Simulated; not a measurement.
# Sn_i (4-fold void) in BaSnF6 (R-3), charge +1

One charge state (+1) of a self-interstitial in BaSnF6 (R-3), run in a cell of 64 host atoms with 1 Sn put in.

Calculated with an electronic-structure code; plane-wave PAW DFT, LDA and PBEsol; relaxation and single points of a defect supercell at fixed charge in a uniform background.

## 1. Set-up

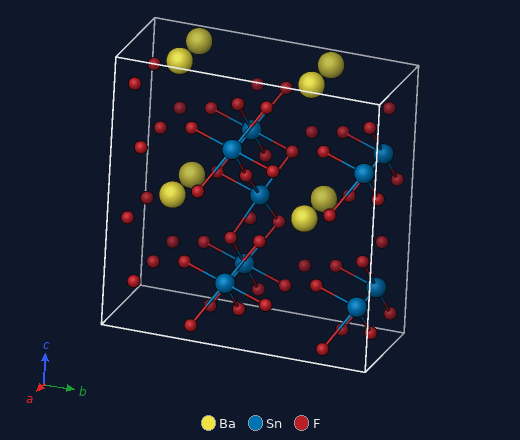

The starting structure, seen slightly off an axis (barium yellow, tin blue, fluorine red). Bonds to atoms that aren't drawn are left out. Some periodic images of atoms are drawn too.

The cell holds 65 atoms: 8 Ba, 9 Sn and 48 F. Its edges and angles: a = 9.621 Å, b = 9.621 Å, c = 9.621 Å, α = 97.2°, β = 97.2°, γ = 97.2°. It derives from BaSnF6 (space group R-3). Nearest the centre at fractional (0.370, 0.311, 0.035): Sn65 at 0.00 Å, F14 at 1.89 Å, F4 at 1.91 Å, F13 at 1.92 Å, F7 at 1.94 Å, F40 at 2.17 Å, Ba49 at 2.17 Å, Sn2 at 2.58 Å. The cell carries charge +1.

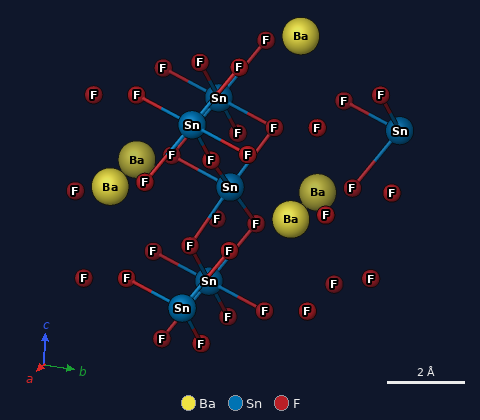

The atoms within 5 Å of the centre.

Structure file:

```xyz
65
Lattice="7.2173 4.1669 4.8070 -7.2173 4.1669 4.8070 0.0000 -8.3338 4.8070" Properties=species:S:1:pos:R:3 pbc="T T T"
Ba    0.0000    0.0000    0.0000
Sn    0.0000    0.0000    3.6052
F     0.4088   -1.4805    2.3772
F     1.0778    1.0943    2.3772
F     1.4866   -0.3862    4.8332
F    -1.0778   -1.0943    4.8332
F    -0.4088    1.4805    4.8332
F    -1.4866    0.3862    2.3772
Ba    0.0000   -4.1669    2.4035
Sn    0.0000   -4.1669    6.0087
F     0.4088   -5.6474    4.7807
F     1.0778   -3.0726    4.7807
F     1.4866   -4.5531    7.2367
F    -1.0778   -5.2612    7.2367
F    -0.4088   -2.6864    7.2367
F    -1.4866   -3.7807    4.7807
Ba   -3.6086    2.0834    2.4035
Sn   -3.6086    2.0834    6.0087
F    -3.1998    0.6029    4.7807
F    -2.5309    3.1778    4.7807
F    -2.1220    1.6972    7.2367
F    -4.6864    0.9891    7.2367
F    -4.0175    3.5640    7.2367
F    -5.0952    2.4697    4.7807
Ba   -3.6086   -2.0834    4.8070
Sn   -3.6086   -2.0834    8.4122
F    -3.1998   -3.5640    7.1842
F    -2.5309   -0.9891    7.1842
F    -2.1220   -2.4697    9.6402
F    -4.6864   -3.1778    9.6402
F    -4.0175   -0.6029    9.6402
F    -5.0952   -1.6972    7.1842
Ba    3.6086    2.0834    2.4035
Sn    3.6086    2.0834    6.0087
F     4.0175    0.6029    4.7807
F     4.6864    3.1778    4.7807
F     5.0952    1.6972    7.2367
F     2.5309    0.9891    7.2367
F     3.1998    3.5640    7.2367
F     2.1220    2.4697    4.7807
Ba    3.6086   -2.0834    4.8070
Sn    3.6086   -2.0834    8.4122
F     4.0175   -3.5640    7.1842
F     4.6864   -0.9891    7.1842
F     5.0952   -2.4697    9.6402
F     2.5309   -3.1778    9.6402
F     3.1998   -0.6029    9.6402
F     2.1220   -1.6972    7.1842
Ba    0.0000    4.1669    4.8070
Sn    0.0000    4.1669    8.4122
F     0.4088    2.6864    7.1842
F     1.0778    5.2612    7.1842
F     1.4866    3.7807    9.6402
F    -1.0778    3.0726    9.6402
F    -0.4088    5.6474    9.6402
F    -1.4866    4.5531    7.1842
Ba    0.0000    0.0000    7.2104
Sn    0.0000    0.0000   10.8156
F     0.4088   -1.4805    9.5876
F     1.0778    1.0943    9.5876
F     1.4866   -0.3862   12.0437
F    -1.0778   -1.0943   12.0437
F    -0.4088    1.4805   12.0437
F    -1.4866    0.3862    9.5876
Sn    0.4246    2.5427    3.4381
```

The host's dielectric constants go in as inputs: (2.53, 2.53, 2.65) for the electrons alone, (8.72, 8.72, 8.58) with the ions, computed on the host (DFPT, LDA).

The cell's shortest repeat is 9.6 Å.

The run is spin-polarised, with the moment locked to 1 μB.

## 2. Relaxing the atoms, LDA

The atoms start from small random displacements. Forces are taken at the zone centre alone. The cell holds 1 electron fewer than the neutral one, with a uniform background that keeps it neutral on the whole. The electron count is odd, so at least one spin is unpaired; this run locks the moment at 1 μB.

File qp1_M1.relax/input.yaml:

```yaml
crystal:
  lattice:
    - [3.60863046, 2.08344375, 2.40347598]
    - [-3.60863046, 2.08344375, 2.40347598]
    - [0.0, -4.16688755, 2.40347594]
  atoms:
    - { symbol: Ba, position: [0.0, 0.0, 0.0] }
    - { symbol: Sn, position: [0.5, 0.5, 0.5] }
    - { symbol: F, position: [0.26789791, 0.15460741, 0.56656209] }
    - { symbol: F, position: [0.56656209, 0.26789791, 0.15460741] }
    - { symbol: F, position: [0.84539259, 0.43343791, 0.73210209] }
    - { symbol: F, position: [0.43343791, 0.73210209, 0.84539259] }
    - { symbol: F, position: [0.73210209, 0.84539259, 0.43343791] }
    - { symbol: F, position: [0.15460741, 0.56656209, 0.26789791] }
  supercell: [2, 2, 2]
  defects:
    - { interstitial: { symbol: Sn, position: [0.369532, 0.310699, 0.035007] } }
total_charge: 1
basis:
  ecutwfc: 420
  xc_grid: 2
hamiltonian:
  xc: lda
kpoints:
  mp_grid: { grid: [1, 1, 1] }
magnetization:
  spin_polarized: true
  initial_magnetization: 1
  spin_locking: { lock_magnetization: hard }
scf:
  occupations: { method: fixed }
  max_iter: 100
output:
  forces: true
  charged_corrections: { epsilon: [2.53, 2.53, 2.65], static_epsilon: [8.72, 8.72, 8.58] }
relax:
  f_tol: 0.01
  max_steps: 80
  random_displacement: { seed: 2265 }
checkpoint:
  write: "../qp1_M1.relax.run"
  compress: false
  write_wavefunctions: true
  write_every: 100000
```

Command:

```bash
> dft run input.yaml --threads 4 --pin off --max-ram 6594MiB --backend cpu --events-out ev --progress --plain --runs-dir out
```

Numbers of over 12 decimals in the logs are rounded to 6 here.

Log:

```text
[... repeated set-up lines and file paths are left out, and long positions are rounded to six places ...]
Engine: dft, aarch64-unknown-linux-gnu
Pseudopotentials: kind: paw
Pseudopotential: Ba, paw, valence charge 10, recommended cutoff 420 eV (normal), Ba.paw
Pseudopotential: Sn, paw, valence charge 14, recommended cutoff 420 eV (normal), Sn.paw
Pseudopotential: F, paw, valence charge 7, recommended cutoff 420 eV (normal), F.paw
Functional definition: SPW92
  exchange = slater_x
  correlation = pw_c
Crystal: 65 atoms, lattice volume = 867.372 Å³
Basis set: ecut = 420 eV, 16907 PW (Γ), exchange–correlation on 144×144×144 points (8 copies of the dense FFT grid, shifted against one another)
Bands: 336, of which v1, the nominal top of the filled ones, is band 271 counted from 1 (270 counted from 0)
Symmetry: 1 space group operations
k-points: 1
Non-local potential: Ba, projectors of the file, l = 0: 3, l = 1: 2, l = 2: 2, l = 3: 2
Non-local potential: Sn, projectors of the file, l = 0: 2, l = 1: 2, l = 2: 2, l = 3: 2
Non-local potential: F, projectors of the file, l = 0: 2, l = 1: 2, l = 2: 1
PAW form: soft (Blöchl's): semilocal exchange-correlation on the pseudo side does not see the compensation charge
PAW frozen core: Ba, regenerated for the run's functional, and the local potential with it (the file was generated under x = pbe(κ = 0.804, μ = 0.219515), c = pbe(β = 0.066725))
PAW frozen core: Sn, regenerated for the run's functional, and the local potential with it (the file was generated under x = pbe(κ = 0.804, μ = 0.219515), c = pbe(β = 0.066725))
PAW frozen core: F, regenerated for the run's functional, and the local potential with it (the file was generated under x = pbe(κ = 0.804, μ = 0.219515), c = pbe(β = 0.066725))
PAW one-centre angular grid: Ba, 194 points (default); XC on 64 Gauss nodes
PAW one-centre angular grid: Sn, 590 points (default); XC on 64 Gauss nodes
PAW one-centre angular grid: F, 110 points (default); XC on 64 Gauss nodes
Initial density: superposition of atomic densities (chi_scale 0.1, normalization cell, long waves kept (reshape's long-wave potential 0.46 eV rms))
Starting moments: Σ|m| = 1 μB on 65 of 65 sites
Initial wavefunctions: pseudopotential atomic-orbital guess
Functional: x = slater, c = lda
SCF iter   1: F=—  HF=-137356.548790 eV  |F-HF|=—  |Δ(HF+E_count)|=         —  Δρ=6.24e-2 (↑6.24e-2 ↓6.05e-2)  dr2=1.50e2  dr2_m=1.34e-1  M=1.000 μB ∫|m|=1.067 μB  β_m=0.30  ethr=3.10e-3  ⟨swp⟩=10.5  Hψ=3311  notcnv=0  defer=125
preconditioner: auto → Resta (q_TF=auto, 2.522 Å⁻¹)  ε∞=3.8  [insulator: Δε(μ)=0.158 eV  Ē_g=17.114 eV  n_scr=224 (ndim 8)  ℏωp=28.6 eV  f_vac=0.000  ε∞_Penn≈3.8]
spin=Collinear: Resta preconditioning applied to the charge; magnetization (m = ρ↑ − ρ↓) channel mixes plain (no charge-response kernel on spin).
SCF iter   2: F=—  HF=-137324.379404 eV  |F-HF|=—  |Δ(HF+E_count)|=    3.22e1  Δρ=2.77e-2 (↑2.77e-2 ↓2.69e-2)  dr2=3.76e1  dr2_m=8.44e-2  M=1.000 μB ∫|m|=1.079 μB  β_m=0.41  ethr=3.10e-3  ⟨swp⟩=7.0  Hψ=1687  notcnv=0  defer=127
SCF iter   3: F=—  HF=-137312.587045 eV  |F-HF|=—  |Δ(HF+E_count)|=    1.18e1  Δρ=1.37e-2 (↑1.37e-2 ↓1.15e-2)  dr2=8.81e0  dr2_m=1.43e-1  M=1.000 μB ∫|m|=1.071 μB  β_m=0.55  ethr=3.10e-3  ⟨swp⟩=6.5  Hψ=1689  notcnv=0  defer=124
SCF iter   4: F=—  HF=-137309.461741 eV  |F-HF|=—  |Δ(HF+E_count)|=    3.13e0  Δρ=1.19e-2 (↑1.19e-2 ↓6.36e-3)  dr2=3.70e0  dr2_m=1.32e-1  M=1.000 μB ∫|m|=1.071 μB  β_m=0.50  ethr=1.63e-3  ⟨swp⟩=5.0  Hψ=1166  notcnv=0  defer=124
SCF iter   5: F=—  HF=-137308.526803 eV  |F-HF|=—  |Δ(HF+E_count)|=   9.35e-1  Δρ=3.61e-3 (↑3.61e-3 ↓2.41e-3)  dr2=3.89e-1  dr2_m=1.37e-2  M=1.000 μB ∫|m|=1.074 μB  β_m=0.61  ethr=6.85e-4  ⟨swp⟩=4.0  Hψ=959  notcnv=0  defer=127
SCF iter   6: F=—  HF=-137308.499214 eV  |F-HF|=—  |Δ(HF+E_count)|=   2.76e-2  Δρ=5.72e-3 (↑5.72e-3 ↓1.37e-3)  dr2=5.79e-1  dr2_m=5.95e-2  M=1.000 μB ∫|m|=1.066 μB  β_m=0.56  ethr=7.18e-5  ⟨swp⟩=4.5  Hψ=1329  notcnv=0  defer=127
SCF iter   7: F=—  HF=-137308.457990 eV  |F-HF|=—  |Δ(HF+E_count)|=   4.12e-2  Δρ=1.92e-3 (↑1.92e-3 ↓1.06e-3)  dr2=7.80e-2  dr2_m=7.97e-3  M=1.000 μB ∫|m|=1.073 μB  β_m=0.55  ethr=7.18e-5  ⟨swp⟩=4.0  Hψ=928  notcnv=0  defer=127
SCF iter   8: F=—  HF=-137308.445837 eV  |F-HF|=—  |Δ(HF+E_count)|=   1.22e-2  Δρ=7.96e-4 (↑7.96e-4 ↓6.03e-4)  dr2=1.46e-2  dr2_m=1.22e-3  M=1.000 μB ∫|m|=1.073 μB  β_m=0.67  ethr=1.44e-5  ⟨swp⟩=5.0  Hψ=992  notcnv=0  defer=127
SCF iter   9: F=—  HF=-137308.444075 eV  |F-HF|=—  |Δ(HF+E_count)|=   1.76e-3  Δρ=2.09e-3 (↑2.09e-3 ↓1.83e-4)  dr2=7.95e-2  dr2_m=8.46e-3  M=1.000 μB ∫|m|=1.072 μB  β_m=0.67  ethr=2.70e-6  ⟨swp⟩=3.0  Hψ=1108  notcnv=0  defer=127  recentre
SCF iter  10: F=—  HF=-137308.448339 eV  |F-HF|=—  |Δ(HF+E_count)|=   4.26e-3  Δρ=3.28e-3 (↑3.28e-3 ↓2.68e-4)  dr2=1.77e-1  dr2_m=2.10e-2  M=1.000 μB ∫|m|=1.079 μB  β_m=0.43  ethr=2.70e-6  ⟨swp⟩=4.0  Hψ=996  notcnv=0  defer=127
SCF iter  11: F=—  HF=-137308.446700 eV  |F-HF|=—  |Δ(HF+E_count)|=   1.64e-3  Δρ=2.75e-3 (↑2.75e-3 ↓9.64e-5)  dr2=1.26e-1  dr2_m=1.50e-2  M=1.000 μB ∫|m|=1.079 μB  β_m=0.71  ethr=2.70e-6  ⟨swp⟩=2.5  Hψ=574  notcnv=0  defer=127
SCF iter  12: F=—  HF=-137308.443308 eV  |F-HF|=—  |Δ(HF+E_count)|=   3.39e-3  Δρ=9.44e-4 (↑9.44e-4 ↓9.11e-5)  dr2=1.61e-2  dr2_m=1.76e-3  M=1.000 μB ∫|m|=1.078 μB  β_m=0.65  ethr=2.70e-6  ⟨swp⟩=3.0  Hψ=575  notcnv=0  defer=125
SCF iter  13: F=—  HF=-137308.443070 eV  |F-HF|=—  |Δ(HF+E_count)|=   2.38e-4  Δρ=6.68e-4 (↑6.68e-4 ↓4.12e-5)  dr2=7.49e-3  dr2_m=9.04e-4  M=1.000 μB ∫|m|=1.075 μB  β_m=0.59  ethr=2.70e-6  ⟨swp⟩=2.0  Hψ=565  notcnv=0  defer=125
SCF iter  14: F=—  HF=-137308.442924 eV  |F-HF|=—  |Δ(HF+E_count)|=   1.46e-4  Δρ=2.79e-4 (↑2.79e-4 ↓1.57e-5)  dr2=1.14e-3  dr2_m=1.53e-4  M=1.000 μB ∫|m|=1.076 μB  β_m=0.60  ethr=1.38e-6  ⟨swp⟩=1.0  Hψ=641  notcnv=0  defer=124
SCF iter  15: F=—  HF=-137308.444447 eV  |F-HF|=—  |Δ(HF+E_count)|=   1.52e-3  Δρ=1.59e-4 (↑1.59e-4 ↓1.41e-5)  dr2=3.72e-4  dr2_m=5.02e-5  M=1.000 μB ∫|m|=1.077 μB  β_m=0.80  ethr=2.11e-7  ⟨swp⟩=2.0  Hψ=627  notcnv=0  defer=122
SCF iter  16: F=—  HF=-137308.444410 eV  |F-HF|=—  |Δ(HF+E_count)|=   3.76e-5  Δρ=8.28e-5 (↑8.28e-5 ↓1.35e-5)  dr2=9.74e-5  dr2_m=1.41e-5  M=1.000 μB ∫|m|=1.077 μB  β_m=0.77  ethr=6.87e-8  ⟨swp⟩=3.0  Hψ=732  notcnv=0  defer=122
SCF iter  17: F=—  HF=-137308.444404 eV  |F-HF|=—  |Δ(HF+E_count)|=   5.52e-6  Δρ=4.96e-5 (↑4.96e-5 ↓5.72e-6)  dr2=3.73e-5  dr2_m=4.66e-6  M=1.000 μB ∫|m|=1.077 μB  β_m=0.68  ethr=1.80e-8  ⟨swp⟩=1.5  Hψ=560  notcnv=0  defer=122
[...]
relax step  12: F+E_penalty+E_count = -137322.28112428 eV  Δ(F+E_penalty+E_count) = -2.604e-2 eV  max|allowed force component| = 2.287e-1 eV/Å  Δτ_max = 0.0832 Å  (9 SCF iters, accepted)
relax step  13: F+E_penalty+E_count = -137322.27710158 eV  Δ(F+E_penalty+E_count) = +4.023e-3 eV  max|allowed force component| = 3.101e-1 eV/Å  Δτ_max = 0.1000 Å  (7 SCF iters, dr2 threshold 5.78e-6 eV, rejected (line search))
relax step  14: F+E_penalty+E_count = -137322.29081175 eV  Δ(F+E_penalty+E_count) = -9.687e-3 eV  max|allowed force component| = 1.073e-1 eV/Å  Δτ_max = 0.0488 Å  (8 SCF iters, accepted)
relax step  15: F+E_penalty+E_count = -137322.29186527 eV  Δ(F+E_penalty+E_count) = -1.054e-3 eV  max|allowed force component| = 1.004e-1 eV/Å  Δτ_max = 0.0500 Å  (6 SCF iters, dr2 threshold 2.53e-6 eV, accepted)
relax step  16: F+E_penalty+E_count = -137322.27152222 eV  Δ(F+E_penalty+E_count) = +2.034e-2 eV  max|allowed force component| = 2.093e-1 eV/Å  Δτ_max = 0.0750 Å  (7 SCF iters, dr2 threshold 2.22e-6 eV, rejected (line search))
relax step  17: F+E_penalty+E_count = -137322.28505285 eV  Δ(F+E_penalty+E_count) = +6.812e-3 eV  max|allowed force component| = 1.508e-1 eV/Å  Δτ_max = 0.0375 Å  (8 SCF iters, rejected (line search))
relax step  18: F+E_penalty+E_count = -137322.29428889 eV  Δ(F+E_penalty+E_count) = -2.424e-3 eV  max|allowed force component| = 1.091e-2 eV/Å  Δτ_max = 0.0122 Å  (8 SCF iters, accepted)
SCF iter   1: F=—  HF=-137322.293292 eV  |F-HF|=—  |Δ(HF+E_count)|=         —  Δρ=2.68e-4 (↑2.59e-4 ↓2.68e-4)  dr2=1.25e-3  dr2_m=1.37e-5  M=1.000 μB ∫|m|=1.094 μB  β_m=0.30  ethr=1.81e-6  ⟨swp⟩=4.5  Hψ=1458  notcnv=0  defer=127
SCF iter   2: F=—  HF=-137322.293023 eV  |F-HF|=—  |Δ(HF+E_count)|=   2.69e-4  Δρ=1.77e-4 (↑1.70e-4 ↓1.77e-4)  dr2=5.29e-4  dr2_m=6.66e-6  M=1.000 μB ∫|m|=1.094 μB  β_m=0.56  ethr=2.31e-7  ⟨swp⟩=2.0  Hψ=768  notcnv=0  defer=118
SCF iter   3: F=—  HF=-137322.292840 eV  |F-HF|=—  |Δ(HF+E_count)|=   1.84e-4  Δρ=2.64e-5 (↑2.54e-5 ↓2.64e-5)  dr2=1.53e-5  dr2_m=1.58e-7  M=1.000 μB ∫|m|=1.094 μB  β_m=0.60  ethr=9.78e-8  ⟨swp⟩=2.0  Hψ=1070  notcnv=0  defer=116
SCF iter   4: F=—  HF=-137322.294415 eV  |F-HF|=—  |Δ(HF+E_count)|=   1.58e-3  Δρ=1.11e-5 (↑1.09e-5 ↓1.11e-5)  dr2=3.03e-6  dr2_m=1.06e-8  M=1.000 μB ∫|m|=1.094 μB  β_m=0.65  ethr=2.83e-9  ⟨swp⟩=2.5  Hψ=970  notcnv=0  defer=116
SCF iter   5: F=—  HF=-137322.294415 eV  |F-HF|=—  |Δ(HF+E_count)|=   5.44e-7  Δρ=2.94e-6 (↑2.84e-6 ↓2.94e-6)  dr2=2.88e-7  dr2_m=4.36e-10  M=1.000 μB ∫|m|=1.094 μB  β_m=0.72  ethr=5.59e-10  ⟨swp⟩=2.0  Hψ=1079  notcnv=0  defer=116
SCF iter   6: F=-137322.294415 eV  HF=-137322.294415 eV  |F-HF|=2.91e-8  |Δ(HF+E_count)|=   5.36e-8  Δρ=1.49e-6 (↑1.36e-6 ↓1.49e-6)  dr2=4.64e-8  dr2_m=2.98e-10  M=1.000 μB ∫|m|=1.094 μB  ethr=1.85e-11  ⟨swp⟩=4.0  Hψ=2303  notcnv=0
SCF 19 converged in 6 iterations: F = -137322.294415 eV  dr2 = 4.64e-8
relax step  19: F+E_penalty+E_count = -137322.29441453 eV  Δ(F+E_penalty+E_count) = -1.256e-4 eV  max|allowed force component| = 5.710e-3 eV/Å  Δτ_max = 0.0059 Å  (6 SCF iters, accepted)
NSCF: frozen V_eff on 1 k-points
the band table was solved once a step of the walk had ended and its energy, with any forces and stress, was formed, with the checks that follow a solve (2887 applications of the Hamiltonian). They found nothing against the state; [...]
SCF converged after 6 iterations
Stability checked in part: among states of this total moment the steps that led to this state did not find it unstable. No probe was made; neither looks for a lower state of another moment (fixed_total_moment; see scf.lower_state_search)
Magnetization: 1.0000 μB (271.0000 up, 270.0000 down)
Absolute magnetization: 1.0416 μB (∫|ρ↑−ρ↓|, with the PAW one-centre terms)
Spin contamination: 0.0005 ħ² per cell (⟨S²⟩ above its minimum at these occupations)
Per-site moments (μB) at R_I (Å): [(0.000153574, 1.101531), (0.129032, 0.824511), (0.122730, 0.832918), [... 62 left out ...]
Free energy (F): -137322.294415 eV
Harris-Foulkes:  -137322.294415 eV  (|F-HF|=2.91e-8)
Internal energy: -137322.294415 eV  (E = F + TS)
E sigma→0 (E₀):  -137322.294415 eV
Fermi energy:    7.821576 (↑ 7.821576, ↓ 6.590474) eV
--- Per-component energies (eV) ---
  E_band       = -2354.963308
  E_kinetic    = 12934.896185
  E_local      = -38522.761035  (includes V_loc(G=0)·N_el)
  E_nonlocal   = 3889.522713
  E_hartree    = 16508.438818
  E_xc         = -8470.390606
  E_vxc        = -6803.217606  (∫ρ·V_xc dr)
  E_paw        = -85511.765119  (= ΣΔE_a)
  E_vpaw       = -6870.378693  (= ΣTr[D̂ρ^β])
  E_aug_tail   = 0.096971  (compensation charges beyond the density's cutoff)
  E_ewald      = -38161.852634
  E_core_change = 11.520291  (= ΣΔE_core)
  E_smearing   = -0.000000  (= −TS)
  E_closure    = 0.000000  (closes the sum)
  E_deformation_potential = 16.038793  (in the stress; not in F)
  Σ components = -137322.294415   (vs F -137322.294415, Δ=0.00e0)
--- Forces (eV/Å), atoms counted from 1 ---
  atom   1  Ba    -0.00020061    -0.00315034     0.00427418
  atom   2  Sn    -0.00306482     0.00097888    -0.00045924
  [... 1 atom left out ...]
  atom   4  F      0.00571051    -0.00288830    -0.00136376
  [... 2 atoms left out ...]
  atom   7  F     -0.00057814    -0.00170028    -0.00148462
  atom   8  F     -0.00547433    -0.00308639     0.00126691
  [... 1 atom left out ...]
  atom  10  Sn     0.00061119    -0.00309252     0.00515060
  [... 2 atoms left out ...]
  atom  13  F      0.00102007     0.00026518    -0.00342630
  atom  14  F     -0.00130835     0.00439067    -0.00454590
  [... 25 atoms left out ...]
  atom  40  F     -0.00021979     0.00069445     0.00039684
  [... 8 atoms left out ...]
  atom  49  Ba     0.00102522    -0.00350225    -0.00293795
  [... 15 atoms left out ...]
  atom  65  Sn     0.00212379     0.00100406     0.00170965
  max |Σ_I F_I| component: 6.28e-5 eV/Å
--- Charged-cell corrections in eV (Makov–Payne, q = +1.000 e, ε = [8.720, 8.720, 8.580]) ---
  F (periodic)     = -137322.294415  (uncorrected; the corrections below are reported, never added to it)
  E_corr1          = +0.247676  (monopole, q²α_M/2ε̄L, of the cell on which ε is isotropic)
  F Makov-Payne    = -137322.046739  (F + E_corr1; no measured alignment; for a localised charge, not one spread in a band: unchecked)
  no potential alignment in this run, which stands beside a crystal: run the host's input off dft write-host-input, and read the two finished runs by dft place-levels (neither reads a slab, a wire or a sheet, whose cell leaves a vacuum)
--- Band table (eV) ---
  k-point 0 ↑: bands = ["-18.2893", "-18.1947", "-18.1502", "-18.0945", [... 328 left out ...] "16.2138", "16.3220", "16.3510", "16.4661"]
  k-point 0 ↓: bands = ["-18.2874", "-18.1931", "-18.1485", "-18.0939", [... 328 left out ...] "16.2362", "16.3365", "16.3628", "16.4836"]
--- Relaxed structure (19 steps of the walk, 15 accepted, 0 SCFs on fresh bases) ---
  F+E_penalty+E_count = -137322.29441453 eV   max|allowed force component| = 5.710e-3 eV/Å
  atoms:
    - { symbol: Ba, position: [0.003816, 0.002687, 0.001242] }
    - { symbol: Sn, position: [0.222980, 0.221244, 0.331674] }
    [... 1 atom left out ...]
    - { symbol: F, position: [0.292670, 0.132471, 0.115212] }
    [... 2 atoms left out ...]
    - { symbol: F, position: [0.332413, 0.415643, 0.285818] }
    - { symbol: F, position: [0.109734, 0.288913, 0.122303] }
    [... 1 atom left out ...]
    - { symbol: Sn, position: [0.240386, 0.258615, 0.711344] }
    [... 2 atoms left out ...]
    - { symbol: F, position: [0.387171, 0.198813, 0.850290] }
    - { symbol: F, position: [0.159676, 0.350607, 0.875693] }
    [... 25 atoms left out ...]
    - { symbol: F, position: [0.575976, 0.289817, 0.134267] }
    [... 8 atoms left out ...]
    - { symbol: Ba, position: [0.548094, 0.553137, -0.022044] }
    [... 15 atoms left out ...]
    - { symbol: Sn, position: [0.318132, 0.336732, 0.064087] }
```

Run time: 3.8 min. Hardware: 4 threads of Arm Neoverse V2, shared host; peak memory 1.9 GiB; 15 min of CPU time.

[end of part 1 of 2]

[Logs are printed without paths, hosts, clocks, repeated set-up lines and the standing remarks that a program may print on its own settings, such as how far it seeks lower states.]

[Hosts, paths, dates, database ids (printed as entryN), source tags and the programs' standing remarks are cut or masked in the printed files.]

[A defect's name tells the site on which it was built; relaxed atoms can leave that site.]

[For some hosts the program warned that the k-mesh of the response run may be too coarse for force constants and the static dielectric constant; such warnings are not shown here.]
